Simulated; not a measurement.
EuCu2Ge2, space group I4/mmm: site moment.

Computed with an electronic-structure code: LDA with U = 3.6 eV on Eu f; plane-wave spin-polarised DFT, collinear, default PAW files, self-consistent single point. Settings: cutoff 420 eV, 6×12×12 k-mesh, Fermi-Dirac occupations, smearing width 0.1 eV, initial order antiferro q=(1/2,1/2,1/2) +-, supercell matrix ([2, 0, 0], [1, 1, 0], [1, 0, 1]), start orbitals atoms, PAW set soft 2, starting moments 7 -7 0 0 0 0 0 0 0 0 μB. The program's warnings: filled band counts differ across k points. Functional: LDA with U = 3.6 eV on Eu f. The state is antiferromagnetic and need not be the lowest. The cell is a computed entry of a database, at its computed volume; whether it is the phase that this substance takes at low temperature was not checked, so the results belong to this structure alone. The 4f shell is half filled, so it carries no orbital moment to first order.

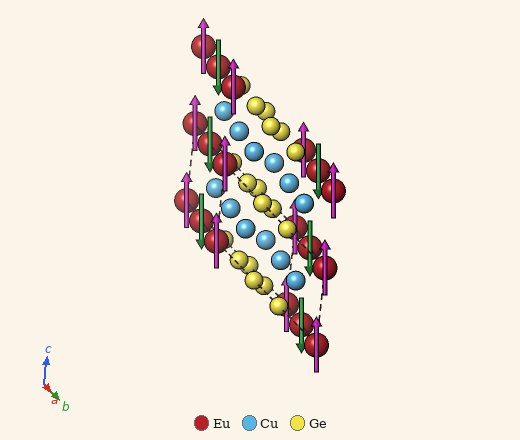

Site moment as arrows, the longest 6.81 μB. Up and down stand for the sign. Arrows give size and sign along the axis of quantisation, drawn up and down the page. The two directions have two colours. 1×1×2 cells are drawn. Some periodic images of atoms are drawn too.

What does this show?

Of the site moment by atom, the largest in size is 6.81 μB, on Eu1. By Hund's rule a half-filled 4f shell holds seven parallel spins, so Eu carries about 7 μB. Opposed moments of equal size cancel, so the cell has no net moment. Symmetry leaves 3 kinds of site among the 10 atoms, and equivalent atoms carry values of equal size.

Site moment by atom:

| atom | site moment (μB) |
| --- | --- |
| Eu1 | 6.81 |
| Eu2 | -6.81 |
| Cu3 | 0.00 |
| Cu4 | 0.00 |
| Cu5 | 0.00 |
| Cu6 | 0.00 |
| Ge7 | 0.01 |
| Ge8 | -0.01 |
| Ge9 | 0.01 |
| Ge10 | -0.01 |

Measured cost: 6.3 min on 4 threads of Arm Neoverse V1, shared host (SCF, LDA+U, spin-polarised, EuCu2Ge2, 10 atoms, k-mesh 6×12×12, cutoff 420 eV).

[Hosts, paths, dates, database ids (printed as entryN), source tags and the programs' standing remarks are cut or masked in the printed files.]

[Where a cell is said to come from a database of computed structures, the database is the Materials Project.]
